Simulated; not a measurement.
## Geometry relaxation, with input and output: C2H7AlO (part 1 of 2)

The run: geometry relaxation of C2H7AlO. Method and program: RKS PBE0-D4/def2-TZVP.

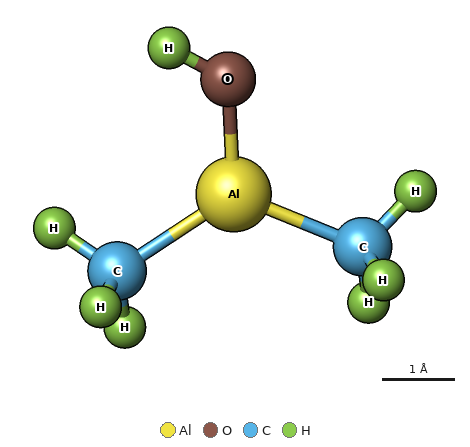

The structure as given in the input (ball-and-stick view, seen at a tilt). Sticks mark near contacts. Bond lengths as drawn: Al–C 1.95 to 1.96 Å, Al–O 1.71 Å, C–H 1.09 to 1.10 Å and H–O 0.96 Å.

Key numbers:

- outcome: converged
- total energy: −10828.2436 eV
- mean-field energy: −10828.1039 eV
- dispersion energy: −0.1397 eV
- SCF solution under orbital rotations: stable
- largest force (length of the vector) at the end: 0.001 eV/Å
- dipole moment: 1.32 D
- hardware: 8 threads of Arm Neoverse V2, 23 GiB of memory available, shared host
- wall time: 33 s (CPU time 3.7 min)
- peak memory: 0.68 GiB

Input:
```yaml
crystal:
  periodic: [false, false, false]
  atoms:
    - {symbol: Al, position_ang: [-0.111590, 0.285388, 1.030259]}
    - {symbol: O, position_ang: [1.161549, 1.045973, 1.880344]}
    - {symbol: C, position_ang: [-1.672621, 1.315561, 0.456421]}
    - {symbol: C, position_ang: [-0.022819, -1.663560, 0.984092]}
    - {symbol: H, position_ang: [1.186903, 1.989007, 2.030626]}
    - {symbol: H, position_ang: [-2.164533, 0.855970, -0.406299]}
    - {symbol: H, position_ang: [-1.422788, 2.345951, 0.187725]}
    - {symbol: H, position_ang: [-2.419648, 1.365822, 1.256478]}
    - {symbol: H, position_ang: [-0.534624, -2.073602, 1.862470]}
    - {symbol: H, position_ang: [-0.512891, -2.099437, 0.108650]}
    - {symbol: H, position_ang: [1.007040, -2.028122, 1.019514]}
basis:
  gaussian: {orbitals: def2-TZVP}
hamiltonian: {xc: pbe0, dispersion: d4}
relax: {f_tol: 0.005, max_steps: 200}
```

Run as:
```bash
dft run in.yaml --threads 8 --pin off --events-out ev --progress --plain --max-ram 19148MiB
```

What the program printed:
```
Functional definition: PBE0
  name "PBE0"
  cite "Adamo & Barone, J. Chem. Phys. 110, 6158 (1999) doi:10.1063/1.478522"
  cite "Perdew, Burke & Ernzerhof, Phys. Rev. Lett. 77, 3865 (1996) doi:10.1103/PhysRevLett.77.3865"
  parent pbe
  parameter a = 0.25
  parameter kappa = 0.804
  parameter beta = 0.06672455060314922
  exchange = (1 - a)*pbe_x(kappa = kappa, mu = beta*pi^2/3) + a*exact_x
  correlation = pbe_c(beta = beta)
1098 factors; their error is unknown
mean field evaluation 1: about -10812.9051 eV, gradient 8.8e1 eV
mean field evaluation 2: about -10799.4807 eV, gradient 1.2e2 eV
mean field evaluation 4: about -10828.0232 eV, gradient 4.9e0 eV
mean field evaluation 8: about -10828.0763 eV, gradient 3.3e-2 eV
mean field evaluation 16: about -10828.0852 eV, gradient 5.0e-5 eV
mean field -10828.08517957 eV, -397.9247908096 hartree, gradient 5.0e-5 eV, S^2 0.000000; 0 other end points of the search recorded, 0 dependent functions left out
the calculation of the forces begins
reference -10828.08521338 eV, -397.9247920518 hartree; 20, 20 occupied and 152, 152 virtual orbitals, 1098 factors
relax step   1: F+E_penalty+E_count = -10828.22480483 eV  Δ(F+E_penalty+E_count) = +0.000e0 eV  max|allowed force component| = 3.885e-1 eV/Å  Δτ_max = 0.0000 Å  (27 SCF iters, accepted)
these checks for a lower state are left out or cut short: starts, cluster_reference, orbital_swaps, neighbouring_geometries, increment
1098 factors; their error is unknown
mean field -10828.09732997 eV, -397.9252373285 hartree, gradient 2.3e-5 eV, S^2 0.000000; 0 other end points of the search recorded, 0 dependent functions left out
[... from here on the field's lines of each further geometry are left out, up to the last ...]
relax step   2: F+E_penalty+E_count = -10828.23673612 eV  Δ(F+E_penalty+E_count) = -1.193e-2 eV  max|allowed force component| = 2.169e-1 eV/Å  Δτ_max = 0.1012 Å  (29 SCF iters, accepted)
relax step   3: F+E_penalty+E_count = -10828.24025090 eV  Δ(F+E_penalty+E_count) = -3.515e-3 eV  max|allowed force component| = 9.815e-2 eV/Å  Δτ_max = 0.0231 Å  (29 SCF iters, accepted)
relax step   4: F+E_penalty+E_count = -10828.24096061 eV  Δ(F+E_penalty+E_count) = -7.097e-4 eV  max|allowed force component| = 1.192e-1 eV/Å  Δτ_max = 0.0289 Å  (30 SCF iters, accepted)
relax step   5: F+E_penalty+E_count = -10828.24160191 eV  Δ(F+E_penalty+E_count) = -6.413e-4 eV  max|allowed force component| = 7.982e-3 eV/Å  Δτ_max = 0.0248 Å  (30 SCF iters, accepted)
relax step   6: F+E_penalty+E_count = -10828.24178035 eV  Δ(F+E_penalty+E_count) = -1.784e-4 eV  max|allowed force component| = 5.311e-3 eV/Å  Δτ_max = 0.0213 Å  (30 SCF iters, accepted)
relax step   7: F+E_penalty+E_count = -10828.23737450 eV  Δ(F+E_penalty+E_count) = +4.406e-3 eV  max|allowed force component| = 3.002e-1 eV/Å  Δτ_max = 0.1497 Å  (28 SCF iters, rejected (line search))
relax step   8: F+E_penalty+E_count = -10828.24195435 eV  Δ(F+E_penalty+E_count) = -1.740e-4 eV  max|allowed force component| = 6.962e-3 eV/Å  Δτ_max = 0.0240 Å  (29 SCF iters, accepted)
relax step   9: F+E_penalty+E_count = -10828.24158959 eV  Δ(F+E_penalty+E_count) = +3.648e-4 eV  max|allowed force component| = 1.389e-1 eV/Å  Δτ_max = 0.0990 Å  (28 SCF iters, rejected (line search))
relax step  10: F+E_penalty+E_count = -10828.24228446 eV  Δ(F+E_penalty+E_count) = -3.301e-4 eV  max|allowed force component| = 1.928e-2 eV/Å  Δτ_max = 0.0484 Å  (28 SCF iters, accepted)
relax step  11: F+E_penalty+E_count = -10828.24141676 eV  Δ(F+E_penalty+E_count) = +8.677e-4 eV  max|allowed force component| = 1.136e-1 eV/Å  Δτ_max = 0.0488 Å  (29 SCF iters, rejected (line search))
relax step  12: F+E_penalty+E_count = -10828.24247753 eV  Δ(F+E_penalty+E_count) = -1.931e-4 eV  max|allowed force component| = 1.067e-2 eV/Å  Δτ_max = 0.0236 Å  (30 SCF iters, accepted)
relax step  13: F+E_penalty+E_count = -10828.24261374 eV  Δ(F+E_penalty+E_count) = -1.362e-4 eV  max|allowed force component| = 2.275e-2 eV/Å  Δτ_max = 0.0244 Å  (29 SCF iters, accepted)
relax step  14: F+E_penalty+E_count = -10828.24268640 eV  Δ(F+E_penalty+E_count) = -7.267e-5 eV  max|allowed force component| = 5.612e-2 eV/Å  Δτ_max = 0.0366 Å  (29 SCF iters, accepted)
relax step  15: F+E_penalty+E_count = -10828.24280688 eV  Δ(F+E_penalty+E_count) = -1.205e-4 eV  max|allowed force component| = 4.046e-2 eV/Å  Δτ_max = 0.0075 Å  (31 SCF iters, accepted)
relax step  16: F+E_penalty+E_count = -10828.24273643 eV  Δ(F+E_penalty+E_count) = +7.045e-5 eV  max|allowed force component| = 1.207e-1 eV/Å  Δτ_max = 0.0160 Å  (30 SCF iters, rejected (line search))
relax step  17: F+E_penalty+E_count = -10828.24293801 eV  Δ(F+E_penalty+E_count) = -1.311e-4 eV  max|allowed force component| = 5.481e-3 eV/Å  Δτ_max = 0.0078 Å  (31 SCF iters, accepted)
relax step  18: F+E_penalty+E_count = -10828.24307948 eV  Δ(F+E_penalty+E_count) = -1.415e-4 eV  max|allowed force component| = 1.864e-2 eV/Å  Δτ_max = 0.0365 Å  (29 SCF iters, accepted)
relax step  19: F+E_penalty+E_count = -10828.24297249 eV  Δ(F+E_penalty+E_count) = +1.070e-4 eV  max|allowed force component| = 8.864e-2 eV/Å  Δτ_max = 0.0619 Å  (29 SCF iters, rejected (line search))
relax step  20: F+E_penalty+E_count = -10828.24324679 eV  Δ(F+E_penalty+E_count) = -1.673e-4 eV  max|allowed force component| = 1.330e-2 eV/Å  Δτ_max = 0.0304 Å  (29 SCF iters, accepted)
relax step  21: F+E_penalty+E_count = -10828.24333512 eV  Δ(F+E_penalty+E_count) = -8.833e-5 eV  max|allowed force component| = 2.113e-2 eV/Å  Δτ_max = 0.0310 Å  (29 SCF iters, accepted)
relax step  22: F+E_penalty+E_count = -10828.24337795 eV  Δ(F+E_penalty+E_count) = -4.283e-5 eV  max|allowed force component| = 3.951e-2 eV/Å  Δτ_max = 0.0320 Å  (29 SCF iters, accepted)
relax step  23: F+E_penalty+E_count = -10828.24342540 eV  Δ(F+E_penalty+E_count) = -4.745e-5 eV  max|allowed force component| = 2.614e-2 eV/Å  Δτ_max = 0.0023 Å  (31 SCF iters, accepted)
relax step  24: F+E_penalty+E_count = -10828.24347922 eV  Δ(F+E_penalty+E_count) = -5.382e-5 eV  max|allowed force component| = 7.268e-3 eV/Å  Δτ_max = 0.0110 Å  (30 SCF iters, accepted)
relax step  25: F+E_penalty+E_count = -10828.24351488 eV  Δ(F+E_penalty+E_count) = -3.567e-5 eV  max|allowed force component| = 6.114e-3 eV/Å  Δτ_max = 0.0159 Å  (30 SCF iters, accepted)
relax step  26: F+E_penalty+E_count = -10828.24342048 eV  Δ(F+E_penalty+E_count) = +9.440e-5 eV  max|allowed force component| = 5.408e-2 eV/Å  Δτ_max = 0.0571 Å  (29 SCF iters, rejected (line search))
relax step  27: F+E_penalty+E_count = -10828.24355258 eV  Δ(F+E_penalty+E_count) = -3.770e-5 eV  max|allowed force component| = 9.670e-3 eV/Å  Δτ_max = 0.0279 Å  (29 SCF iters, accepted)
relax step  28: F+E_penalty+E_count = -10828.24356038 eV  Δ(F+E_penalty+E_count) = -7.796e-6 eV  max|allowed force component| = 1.357e-2 eV/Å  Δτ_max = 0.0173 Å  (29 SCF iters, accepted)
relax step  29: F+E_penalty+E_count = -10828.24356698 eV  Δ(F+E_penalty+E_count) = -6.600e-6 eV  max|allowed force component| = 6.884e-3 eV/Å  Δτ_max = 0.0037 Å  (31 SCF iters, accepted)
relax step  30: F+E_penalty+E_count = -10828.24357534 eV  Δ(F+E_penalty+E_count) = -8.359e-6 eV  max|allowed force component| = 1.662e-3 eV/Å  Δτ_max = 0.0048 Å  (31 SCF iters, accepted)
relax step  31: F+E_penalty+E_count = -10828.24357693 eV  Δ(F+E_penalty+E_count) = -1.595e-6 eV  max|allowed force component| = 2.323e-3 eV/Å  Δτ_max = 0.0080 Å  (31 SCF iters, accepted)
the calculation of the forces begins
reference -10828.10386355 eV, -397.9254774332 hartree; 20, 20 occupied and 152, 152 virtual orbitals, 1098 factors
relax step  32: F+E_penalty+E_count = -10828.24357914 eV  Δ(F+E_penalty+E_count) = -2.209e-6 eV  max|allowed force component| = 1.060e-3 eV/Å  Δτ_max = 0.0071 Å  (31 SCF iters, accepted)
```

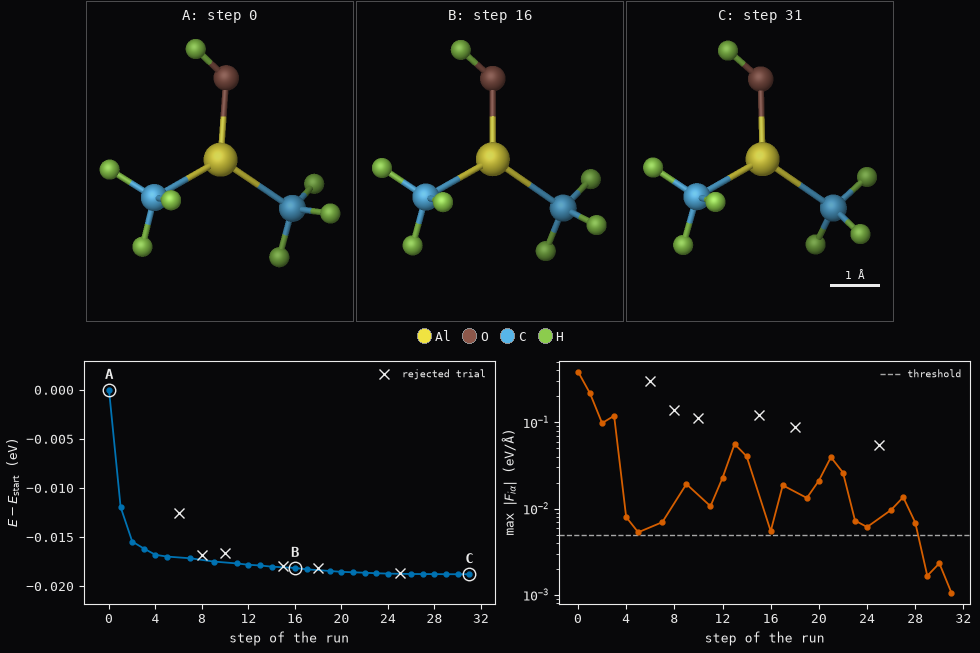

Frames of the relaxation (ball-and-stick view, seen at a tilt) above the curves, on which the letters mark them (the first geometry is step 0 here and step 1 in the log).

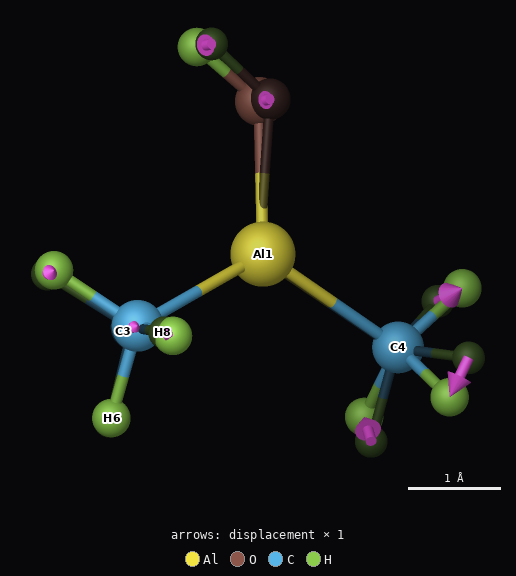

Start (faint) and end (solid) with the displacements as pink arrows, at true length (ball-and-stick view, seen at a tilt). The two geometries are laid on each other by the best rigid fit. The energy falls by 0.019 eV in 31 geometry steps. The largest force component goes from 0.39 to 0.0011 eV/Å. The line search rejected the trial steps at points 6, 8, 10, 15, 18, 25 (counted from 0) and went back. The atom that moves furthest after the best rigid fit is H9 (0.48 Å). Largest moves by element: H 0.48 Å, O 0.20 Å, C 0.09 Å, Al 0.07 Å. Distances before and after: Al1–C4 1.952 → 1.945 Å, Al1–O2 1.709 → 1.705 Å. Among the angles that change: Al1–C4–H10 113.4° → 111.1°. (Atoms are counted from 1 in the order of the input.)

```
1098 factors; their error is unknown
mean field -10828.10382986 eV, -397.9254761949 hartree, gradient 4.6e-5 eV, S^2 0.000000; 1 other end points of the search recorded, 0 dependent functions left out
the calculation of the forces begins
reference -10828.10386355 eV, -397.9254774332 hartree; 20, 20 occupied and 152, 152 virtual orbitals, 1098 factors
Total energy: -10828.24361283 eV, -397.9306131245 hartree
Atom 0 at    -0.136538     0.277367     1.092327 Å, force     0.000008    -0.000116    -0.001060 eV/Å
Atom 1 at     1.246065     1.070107     1.697356 Å, force     0.001049     0.000520     0.000445 eV/Å
Atom 2 at    -1.703561     1.304827     0.540024 Å, force    -0.000262    -0.000116     0.000191 eV/Å
Atom 3 at    -0.036116    -1.663876     1.017723 Å, force    -0.000565     0.000068    -0.000163 eV/Å
Atom 4 at     1.308690     2.020526     1.772842 Å, force    -0.000697    -0.000607    -0.000009 eV/Å
Atom 5 at    -2.171682     0.874834    -0.350757 Å, force     0.000065    -0.000066     0.000087 eV/Å
Atom 6 at    -1.476665     2.352863     0.327505 Å, force     0.000023    -0.000045     0.000045 eV/Å
Atom 7 at    -2.465922     1.293444     1.327315 Å, force    -0.000012     0.000222    -0.000018 eV/Å
Atom 8 at    -0.877502    -2.128707     1.541713 Å, force     0.000649     0.000050    -0.000204 eV/Å
Atom 9 at    -0.081255    -2.021685    -0.016414 Å, force     0.000148     0.000208     0.000761 eV/Å
Atom 10 at     0.888463    -2.040749     1.460644 Å, force    -0.000407    -0.000117    -0.000075 eV/Å
Dipole moment:    -0.196503     0.177345    -0.070738 e Å
```

Trajectory as extended XYZ (Å, eV, eV/Å), 20 of the 32 frames kept, from step=1 to step=32:
```
11
Properties=species:S:1:pos:R:3:forces:R:3 step=1 energy=-10828.22480
Al   -0.1116    0.2854    1.0303   -0.1458  -0.1030   0.3885
O     1.1615    1.0460    1.8803   -0.0423  -0.0378  -0.1612
C    -1.6726    1.3156    0.4564    0.1053   0.0262  -0.1550
C    -0.0228   -1.6636    0.9841    0.0550   0.0381  -0.1153
H     1.1869    1.9890    2.0306    0.0101   0.0217  -0.0004
H    -2.1645    0.8560   -0.4063   -0.0104   0.0145   0.0093
H    -1.4228    2.3460    0.1877   -0.0239   0.0066  -0.0004
H    -2.4196    1.3658    1.2565    0.0407  -0.0312   0.0263
H    -0.5346   -2.0736    1.8625   -0.0031   0.0438   0.0177
H    -0.5129   -2.0994    0.1086    0.0220   0.0222  -0.0026
H     1.0070   -2.0281    1.0195   -0.0076  -0.0010  -0.0069
11
Properties=species:S:1:pos:R:3:forces:R:3 step=3 energy=-10828.24025
Al   -0.1493    0.2728    1.0975    0.0853   0.0151   0.0231
O     1.1687    1.0497    1.8606   -0.0981  -0.0448  -0.0522
C    -1.6749    1.3177    0.4618    0.0294  -0.0094  -0.0031
C    -0.0243   -1.6685    0.9917   -0.0178   0.0268   0.0229
H     1.1967    1.9948    1.9993    0.0069   0.0007  -0.0038
H    -2.1542    0.8536   -0.4053    0.0005  -0.0042   0.0126
H    -1.4078    2.3425    0.1885    0.0038  -0.0090   0.0128
H    -2.4374    1.3841    1.2462   -0.0143   0.0064  -0.0051
H    -0.5392   -2.1153    1.8505    0.0070  -0.0174  -0.0164
H    -0.4961   -2.0781    0.0940    0.0014   0.0201   0.0059
H     1.0118   -2.0144    1.0255   -0.0040   0.0156   0.0034
11
Properties=species:S:1:pos:R:3:forces:R:3 step=4 energy=-10828.24096
Al   -0.1461    0.2728    1.1026   -0.0236   0.0614  -0.0058
O     1.1704    1.0548    1.8526   -0.0021   0.0007  -0.0044
C    -1.6744    1.3135    0.4669    0.0101  -0.0375   0.0236
C    -0.0282   -1.6628    0.9967    0.0056  -0.1192  -0.0428
H     1.2089    2.0008    1.9829   -0.0013  -0.0117  -0.0055
H    -2.1487    0.8486   -0.4022    0.0021   0.0037  -0.0023
H    -1.4094    2.3392    0.1991    0.0025   0.0197  -0.0057
H    -2.4421    1.3746    1.2473    0.0026   0.0049  -0.0067
H    -0.5628   -2.1233    1.8359    0.0089   0.0066  -0.0084
H    -0.4797   -2.0648    0.0831    0.0117   0.0474   0.0420
H     1.0060   -2.0146    1.0454   -0.0164   0.0239   0.0160
```
